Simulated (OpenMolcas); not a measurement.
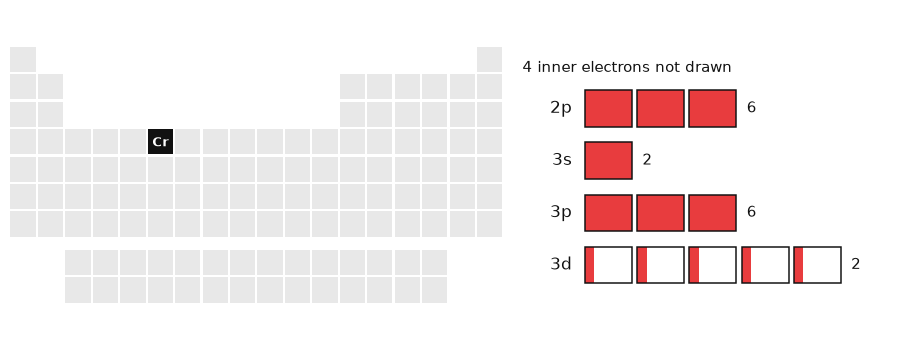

*Left, the place of chromium in the periodic table; right, the outer shells of the leading configuration of the lowest level: a box for each of the 2l + 1 orbitals, shaded by the share of the shell that is filled, with the electron count at the right.*

**Multiconfigurational calculation for Cr⁴⁺**

Cr⁴⁺, among 6 point charges of −2.2 e at 1.71 Å, octahedron (Oh), whose field is part of the energies. Computed at this level: state-averaged CASSCF, active space 2 electrons in the shell 3d, basis ANO-RCC-VDZP, DKH2 scalar Hamiltonian, spin-orbit coupling by RASSI with atomic mean-field integrals (OpenMolcas).

### Output (extracts)
```
--- SEWARD ---
Basis set label: CR.ANO-RCC...5S4P2D1F.

      Electronic valence basis set:
      ------------------
      Associated Effective Charge  24.000000 au
      Associated Actual Charge     24.000000 au
      Nuclear Model: Point charge

      Shell  nPrim  nBasis  Cartesian Spherical Contaminant
         s      21       5        X
         p      15       4        X
         d      10       2                 X
         f       6       1                 X
                  Relativistic Douglas-Kroll-Hess integrals:
                    - DKH order of Hamiltonian: 2
                    - DKH order of Properties : 0
                  Atomic mean-field integrals
--- RASSCF ---
Wave function specifications:
      -----------------------------

      Number of closed shell electrons          18
      Number of electrons in active shells       2
      Max number of holes in RAS1 space          0
      Max nr of electrons in RAS3 space          0
      Number of inactive orbitals                9
      Number of active orbitals                  5
      Number of secondary orbitals              20
      Spin quantum number                      1.0
      State symmetry                             1
Orbital specifications:
      -----------------------

      Symmetry species                           1   2
                                                ag  au
      Frozen orbitals                            0   0
      Inactive orbitals                          3   6
      Active orbitals                            5   0
      RAS1 orbitals                              0   0
      RAS2 orbitals                              5   0
      RAS3 orbitals                              0   0
      Secondary orbitals                         7  13
      Deleted orbitals                           0   0
      Number of basis functions                 15  19
      Number of CSFs                            10
      Number of root(s) required                10
      Iter CI   SX   CI       RASSCF       Energy    max ROT     max BLB   max BLB  Level Ln srch  Step   QN
          iter iter root      energy       change     param      element    value   shift minimum  type update
 Nr of preliminary CI iterations:   1
      Total energies have been shifted. Add                -1000.00 au
        1   1    7    0   -61.89621899    0.00E+00  -2.92E-01*   4  10 2 -5.98E-01*  0.13   0.00    SX    NO
        2   1    6    0   -62.30669507   -4.10E-01* -1.75E-02    5  11 2  1.58E-01*  0.38   0.00    SX    NO
        3   1    5    0   -62.31633294   -9.64E-03*  1.16E-02    3  12 2  1.28E-02*  0.34   0.00    SX    NO
        4   1    5    0   -62.31669419   -3.61E-04* -8.83E-04    6  12 2  6.35E-03*  0.35   0.00    SX    NO
        5   1    4    0   -62.31670977   -1.56E-05* -4.41E-04    1  10 2  6.04E-04*  0.35   0.88    QN   YES
        6   1    4    0   -62.31671047   -7.01E-07*  4.93E-05    3  10 1  5.10E-05   0.35   1.08    QN   YES
        7   1    3    0   -62.31671047   -6.78E-09  -1.08E-06    3  10 1  6.71E-06   0.35   1.03    QN   YES
      Convergence after  7 iterations
        8   1    3    0   -62.31671047   -1.18E-11  -1.08E-06    3  10 1  5.92E-07   0.35   1.03    QN   YES
      Natural orbitals and occupation numbers for root  1
      sym 1:   0.096799   0.903201  -0.000000   0.903201   0.096799
      Natural orbitals and occupation numbers for root  2
      sym 1:   0.951660   0.951660  -0.000000   0.048340   0.048340
      Natural orbitals and occupation numbers for root  3
      sym 1:   0.945924   0.054076   0.000000   0.945924   0.054076
::    RASSCF root number  1 Total energy:  -1062.36495653
::    RASSCF root number  2 Total energy:  -1062.36495653
::    RASSCF root number  3 Total energy:  -1062.36495653
::    RASSCF root number  4 Total energy:  -1062.33587300
::    RASSCF root number  5 Total energy:  -1062.33587300
::    RASSCF root number  6 Total energy:  -1062.33587300
::    RASSCF root number  7 Total energy:  -1062.30110373
::    RASSCF root number  8 Total energy:  -1062.25450414
::    RASSCF root number  9 Total energy:  -1062.25450414
::    RASSCF root number 10 Total energy:  -1062.25450414
--- RASSCF ---
Wave function specifications:
      -----------------------------

      Number of closed shell electrons          18
      Number of electrons in active shells       2
      Max number of holes in RAS1 space          0
      Max nr of electrons in RAS3 space          0
      Number of inactive orbitals                9
      Number of active orbitals                  5
      Number of secondary orbitals              20
      Spin quantum number                      0.0
      State symmetry                             1
Orbital specifications:
      -----------------------

      Symmetry species                           1   2
                                                ag  au
      Frozen orbitals                            0   0
      Inactive orbitals                          3   6
      Active orbitals                            5   0
      RAS1 orbitals                              0   0
      RAS2 orbitals                              5   0
      RAS3 orbitals                              0   0
      Secondary orbitals                         7  13
      Deleted orbitals                           0   0
      Number of basis functions                 15  19
      Number of CSFs                            15
      Number of root(s) required                15
      Iter CI   SX   CI       RASSCF       Energy    max ROT     max BLB   max BLB  Level Ln srch  Step   QN
          iter iter root      energy       change     param      element    value   shift minimum  type update
 Nr of preliminary CI iterations:   1
      Total energies have been shifted. Add                -1000.00 au
        1   1    3    0   -62.23234185    0.00E+00   1.49E-02    7  14 1 -7.77E-03*  0.34   0.00    SX    NO
        2   1    5    0   -62.23300106   -6.59E-04* -7.91E-04    6  10 2 -7.72E-03*  0.33   0.00    SX    NO
        3   1    5    0   -62.23302760   -2.65E-05* -6.36E-04    1  10 2 -6.94E-04*  0.33   0.00    SX    NO
        4   1    4    0   -62.23302876   -1.16E-06* -3.35E-05    6  10 2 -3.30E-04*  0.33   0.00    SX    NO
        5   1    4    0   -62.23302881   -5.21E-08*  2.58E-05    1  10 2 -3.30E-05   0.33   0.92    QN   YES
        6   1    3    0   -62.23302881   -2.49E-09  -2.50E-06    1  10 2 -2.28E-06   0.33   1.09    QN   YES
      Convergence after  6 iterations
        7   1    3    0   -62.23302881   -2.30E-11  -2.50E-06    6   7 2  2.03E-07   0.33   1.09    QN   YES
      Natural orbitals and occupation numbers for root  1
      sym 1:   0.138502   0.758789   0.212237   0.890211   0.000259
      Natural orbitals and occupation numbers for root  2
      sym 1:   0.910300   0.206115   0.123471   0.759709   0.000405
      Natural orbitals and occupation numbers for root  3
      sym 1:   0.950935   0.001106   0.707314   0.237972   0.102674
::    RASSCF root number  1 Total energy:  -1062.28657199
::    RASSCF root number  2 Total energy:  -1062.28657199
::    RASSCF root number  3 Total energy:  -1062.28657199
::    RASSCF root number  4 Total energy:  -1062.28245181
::    RASSCF root number  5 Total energy:  -1062.28245181
::    RASSCF root number  6 Total energy:  -1062.23694347
::    RASSCF root number  7 Total energy:  -1062.23694347
::    RASSCF root number  8 Total energy:  -1062.23694347
::    RASSCF root number  9 Total energy:  -1062.22508978
::    RASSCF root number 10 Total energy:  -1062.22352868
::    RASSCF root number 11 Total energy:  -1062.22352868
::    RASSCF root number 12 Total energy:  -1062.22352868
::    RASSCF root number 13 Total energy:  -1062.20354470
::    RASSCF root number 14 Total energy:  -1062.20354470
::    RASSCF root number 15 Total energy:  -1062.05721697
--- RASSI ---
SPIN-FREE ENERGIES:
  (Shifted by EMIN (a.u.) =      -1062.3649565336)

 SF State       Relative EMIN(au)   Rel lowest level(eV)    D:o, cm**(-1)      L_eff

     1             0.0000000000        0.0000000000              0.0000         3.0
     2             0.0000000000        0.0000000000              0.0000         3.0
     3             0.0000000000        0.0000000000              0.0000         3.0
     4             0.0290835335        0.7914032627           6383.0978         3.0
     5             0.0290835335        0.7914032627           6383.0978         3.0
     6             0.0290835335        0.7914032627           6383.0978         3.0
     7             0.0638527989        1.7375231744          14014.0695         3.0
    11             0.0783845468        2.1329521780          17203.4195         2.4
    12             0.0783845468        2.1329521780          17203.4195         2.4
    13             0.0783845468        2.1329521780          17203.4195         2.4
    14             0.0825047251        2.2450679430          18107.6941         2.8
    15             0.0825047251        2.2450679430          18107.6941         2.8
    10             0.1104523986        3.0055628806          24241.4995         1.1
     8             0.1104523986        3.0055628806          24241.4995         1.1
     9             0.1104523986        3.0055628806          24241.4995         1.1
    16             0.1280130682        3.4834130444          28095.6210         3.7
    17             0.1280130682        3.4834130444          28095.6210         3.7
    18             0.1280130682        3.4834130444          28095.6210         3.7
    19             0.1398667533        3.8059682462          30697.2041         3.9
    20             0.1414278535        3.8484479471          31039.8260         4.0
    21             0.1414278535        3.8484479471          31039.8260         4.0
    22             0.1414278535        3.8484479471          31039.8260         4.0
    23             0.1614118325        4.3922397180          35425.8024         3.5
    24             0.1614118325        4.3922397180          35425.8024         3.5
    25             0.3077395665        8.3740202072          67541.0279         0.7
     Dipole printing threshold changed to   1.00000000E+00
Eigenvalues of complex Hamiltonian:
   -----------------------------------
  (Shifted by EMIN (a.u.) =      -1062.3649565336)

 SO State       Relative EMIN(au)   Rel lowest level(eV)    D:o, cm**(-1)     J-value

     1            -0.0013556343        0.0000000000              0.0000         2.0
     2            -0.0013556343        0.0000000000              0.0000         2.2
     3            -0.0012055119        0.0040850380             32.9481         2.1
     4            -0.0012055119        0.0040850380             32.9481         2.2
     5            -0.0012055119        0.0040850380             32.9481         2.2
     6             0.0010162199        0.0645414408            520.5618         2.3
     7             0.0010162199        0.0645414408            520.5618         3.1
     8             0.0010162199        0.0645414408            520.5618         3.1
     9             0.0021855001        0.0963591754            777.1892         3.2
    10             0.0283392057        0.8080377601           6517.2641         2.4
    11             0.0285769358        0.8145067248           6569.4398         2.4
    12             0.0285769358        0.8145067248           6569.4398         2.5
    13             0.0285769358        0.8145067248           6569.4398         2.4
    14             0.0295234333        0.8402622361           6777.1720         2.9
    15             0.0295234333        0.8402622361           6777.1720         2.9
    16             0.0295234333        0.8402622361           6777.1720         2.5
    17             0.0296398842        0.8434310246           6802.7300         3.0
    18             0.0296398842        0.8434310246           6802.7300         2.6
    19             0.0639369476        1.7767016636          14330.0653         2.6
    20             0.0639369476        1.7767016636          14330.0653         2.8
    21             0.0639369476        1.7767016636          14330.0653         2.6
    22             0.0783909070        2.1700139375          17502.3428         2.0
    23             0.0783909070        2.1700139375          17502.3428         2.0
    24             0.0783909070        2.1700139375          17502.3428         1.6
    25             0.0823952245        2.2789769670          18381.1889         2.3
    26             0.0823952245        2.2789769670          18381.1889         2.1
    27             0.1089131475        3.0005664118          24201.2002         0.2
    28             0.1097224024        3.0225873599          24378.8112         0.7
    29             0.1097224024        3.0225873599          24378.8112         1.0
    30             0.1097224024        3.0225873599          24378.8112         0.7
    31             0.1112584488        3.0643853120          24715.9344         1.8
    32             0.1112584488        3.0643853120          24715.9344         1.0
    33             0.1112584488        3.0643853120          24715.9344         1.8
    34             0.1113043041        3.0656330971          24725.9984         2.0
    35             0.1113043041        3.0656330971          24725.9984         1.0
    36             0.1280842910        3.5222398028          28408.7799         2.9
    37             0.1280842910        3.5222398028          28408.7799         3.2
    38             0.1280842910        3.5222398028          28408.7799         2.8
    39             0.1398984152        3.8437184984          31001.6804         3.1
    40             0.1414460577        3.8858319974          31341.3487         1.6
    41             0.1414460577        3.8858319974          31341.3487         3.8
Weights of the five most important spin-orbit-free states for each spin-orbit state.

 SO State  Total energy (au)           Spin-free states, spin, and weights
 -------------------------------------------------------------------------------------------------------
    1        -0.001356       3 1.0  0.4800    2 1.0  0.3424    1 1.0  0.1702    6 1.0  0.0034    5 1.0  0.0020
    2        -0.001356       1 1.0  0.4915    2 1.0  0.3194    3 1.0  0.1817    4 1.0  0.0031    5 1.0  0.0026
    3        -0.001206       3 1.0  0.4914    2 1.0  0.4708    1 1.0  0.0349    4 1.0  0.0012    5 1.0  0.0011
    4        -0.001206       1 1.0  0.4768    3 1.0  0.3492    2 1.0  0.1711    6 1.0  0.0012    4 1.0  0.0010
    5        -0.001206       1 1.0  0.4855    2 1.0  0.3552    3 1.0  0.1565    6 1.0  0.0012    5 1.0  0.0010
    6         0.001016       3 1.0  0.4907    2 1.0  0.4775    1 1.0  0.0290    4 1.0  0.0013    5 1.0  0.0013
    7         0.001016       3 1.0  0.4973    1 1.0  0.4781    2 1.0  0.0219    4 1.0  0.0013    6 1.0  0.0013
    8         0.001016       2 1.0  0.4978    1 1.0  0.4901    3 1.0  0.0093    6 1.0  0.0013    5 1.0  0.0012
    9         0.002186       2 1.0  0.3333    3 1.0  0.3333    1 1.0  0.3333   19 0.0  0.0001   10 1.0  0.0000
   10         0.028339       4 1.0  0.3333    5 1.0  0.3333    6 1.0  0.3333    7 1.0  0.0000    3 1.0  0.0000
   11         0.028577       6 1.0  0.4949    5 1.0  0.4243    4 1.0  0.0729    7 1.0  0.0039    1 1.0  0.0013
   12         0.028577       4 1.0  0.4954    5 1.0  0.4925    6 1.0  0.0042    7 1.0  0.0039    3 1.0  0.0013
```

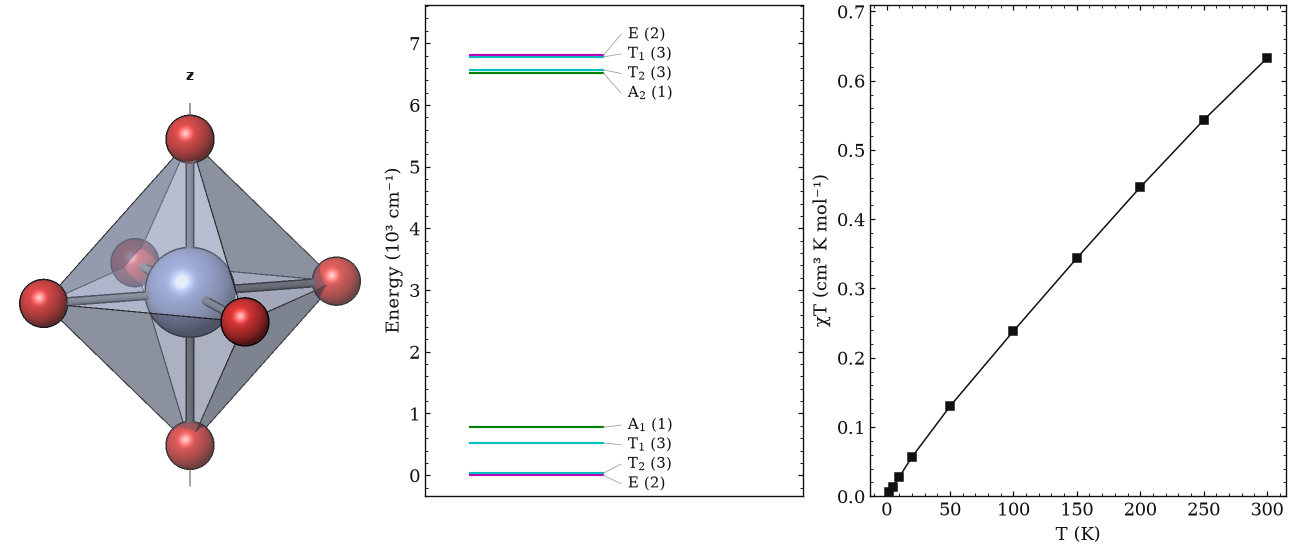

*Cr⁴⁺ (3d²) among 6 point charges of −2.2 e at 1.71 Å, arranged as: octahedron (Oh), with its levels and susceptibility. Labels give the representation in O, Td, D4 or D3 as the site allows (double group for half-integer spin) where it could be assigned and, in brackets, the degeneracy; spin-free states, where drawn, share the zero of the spin-orbit levels. Powder susceptibility by Van Vleck's formula.*

The ground level is E, doubly degenerate, 100 % from states of spin multiplicity 3. Its principal g values are all close to zero. The next level lies at 33 cm⁻¹ (T₂). χT is 0.00553 cm³ K mol⁻¹ at 2 K and 0.632 at 300 K, an effective moment of 2.25 μB.

### Input
```
&GATEWAY
Coord
1

Cr 0.0 0.0 0.0
Basis=ANO-RCC-VDZP
Group=XYZ
NoMove
AngMom=0.0 0.0 0.0
AMFI
XField
3 Angstrom 0
1.710000 0.000000 0.000000 -2.200000
0.000000 1.710000 0.000000 -2.200000
0.000000 0.000000 1.710000 -2.200000
&SEWARD
&RASSCF
FileOrb=start.orb
Symmetry=1
Spin=3
nActEl=2 0 0
Inactive=3 6
Ras2=5 0
CIRoot=10 10 1
SDav=10
CIMx=300
Iter=120 100
PrWF=0.3
OrbListing=Nothing
MaxOrb=0
>>> COPY $Project.JobIph JOB001
&RASSCF
FileOrb=start.orb
Symmetry=1
Spin=1
nActEl=2 0 0
Inactive=3 6
Ras2=5 0
CIRoot=15 15 1
SDav=15
CIMx=300
Iter=120 100
PrWF=0.3
OrbListing=Nothing
MaxOrb=0
>>> COPY $Project.JobIph JOB002
&RASSI
NrOfJobIphs=2 10 15
1 2 3 4 5 6 7 8 9 10
1 2 3 4 5 6 7 8 9 10 11 12 13 14 15
IphNames
JOB001
JOB002
EJob
SpinOrbit
DIPRint=1.0
SOCoupling=1000.0
Subsets=2
Property=9
'ANGMOM' 1 'ANGMOM' 2 'ANGMOM' 3 'MLTPL  1' 1 'MLTPL  1' 2 'MLTPL  1' 3
'AMFI' 1 'AMFI' 2 'AMFI' 3
SOProperty=3
'ANGMOM' 1 'ANGMOM' 2 'ANGMOM' 3
```

The file start.orb holds starting orbitals from an earlier step. A driver script formed the levels outside the program, from RASSI's spin-orbit matrix and the active-space energies, averaged over the components of each term or state.

Launched with:
```bash
OMP_NUM_THREADS=1 MOLCAS_MEM=1689 MOLCAS_PROJECT=a pymolcas a.inp > a.log  # once for each step of the input, in one work folder
```

### Summary

```tsv
quantity	value
outcome	converged
energy of the lowest spin-free term	−1062.36496 hartree
energy of the lowest spin-orbit level	−1062.36631 hartree
largest spread among components of a term	0.0 cm⁻¹
hardware	1 thread of Arm Neoverse V1, 24 GiB of memory available, shared host
wall time	5.2 s
```

### Remarks

Without dynamic correlation the splittings between terms come out too large, often by 20 to 50 %. Limits: point charges lack covalency, field too small at true ligand charges.
